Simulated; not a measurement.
## Electronic structure of GaAs in real space

Input

```
crystal:
  lattice:
    - [0.0, 2.87509105, 2.87509105]
    - [2.87509105, 0.0, 2.87509105]
    - [2.87509105, 2.87509105, 0.0]
  atoms:
    - { symbol: Ga, position: [0.0, 0.0, 0.0] }
    - { symbol: As, position: [0.75, 0.75, 0.75] }
basis:
  ecutwfc: 420
kpoints:
  mp_grid: { grid: [12, 12, 12] }
hamiltonian:
  xc: lda
scf:
  occupations: { method: gaussian, width: 0.1 }
output:
  forces: true
  stress: true
  eigenvalues: true
  write_density: true
  write_potential: true
  elf: true
  volumetric_format: npy
relax:
  adjacent_minimum: "off"
  f_tol: 0.005
  max_steps: 80
  cell: { stress_tol: 0.05 }
```

Launched as:

```sh
dft run input.yaml --threads 4 --pin off --max-ram 8192MiB --backend cpu --events-out ev --progress --plain --runs-dir out
```

Below, planes, directions and counts refer to the conventional cell (a = 5.60 Å, b = 5.60 Å, c = 5.60 Å, α = 90.00°, β = 90.00°, γ = 90.00°).

The fields are those of the relaxed geometry.

Space group F-43m; a structure from a database of computed crystals, not necessarily the ambient phase.

Computed with DFT LDA, scalar-relativistic, plane waves, PAW.

The density is the valence pseudo-density of a PAW calculation; it isn't the true density close to the nuclei.

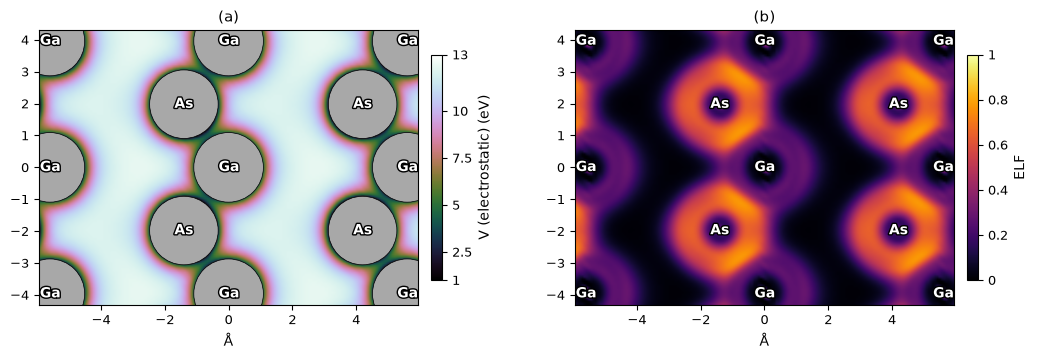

Figure 1. (a) electrostatic potential energy of an electron; (b) ELF on the (011) plane of the conventional cell. Grey discs cover the atomic cores in the potential map.

> What does the map show?

Atoms in the plane: Ga and As. Ga–As (2.43 Å): the ELF peaks at about 0.75 between the atoms: a covalent bond. The features right at Ga lie inside the PAW spheres, where the map follows smoothed inner orbitals and isn't to be read closely. Outside the cores the potential energy rises away from the atoms and is highest about 2.4 Å from the nearest atoms; its zero is arbitrary.

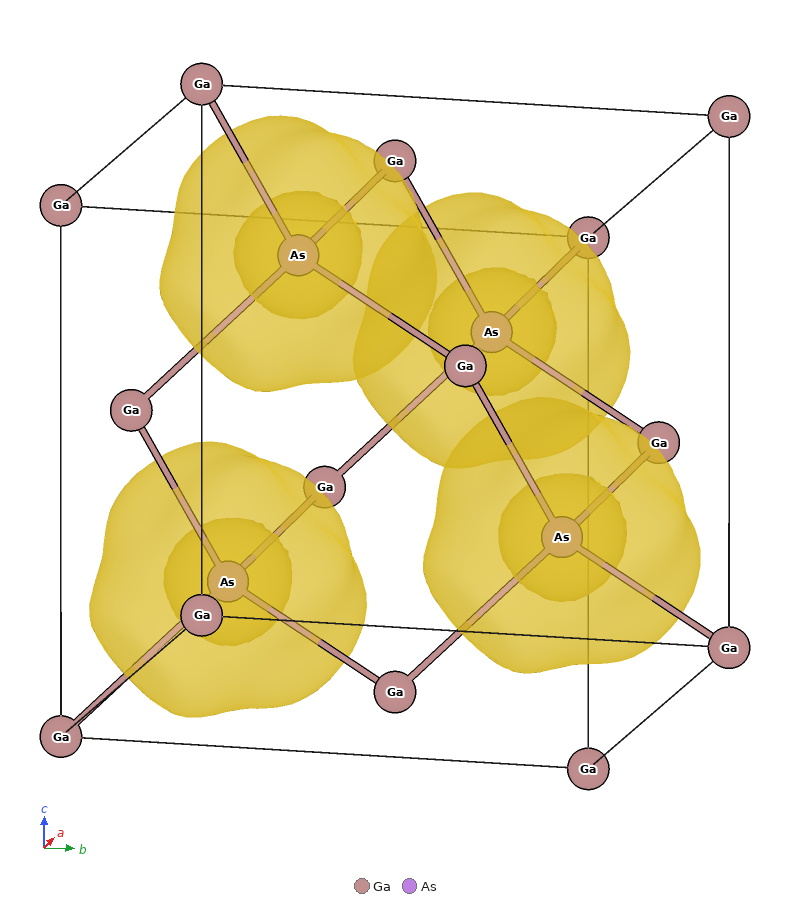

Figure 2. Isosurface of the electron localisation function at 0.55 (yellow), seen at an oblique angle. Core shells and regions of very low density are left out. Sticks mark near contacts.

> Identify the bonds, lone pairs and shells in this picture.

The ELF exceeds this value in four regions on As in which the atom's valence shell and bonds are merged, counted in one cell of 8 atoms. Regions shared between cells count once.

> Does the calculation give a band gap?

It is gapped, with a Kohn–Sham gap of 0.49 eV on the k-point mesh, an upper bound to the gap of this method.

Time and hardware: the LDA cell relaxation behind this (2 atoms in its input) took 16 s of wall time on 4 threads of Intel Xeon at 2.7 GHz, with a peak memory of 0.47 GiB. The host was shared, and the program was a development build.
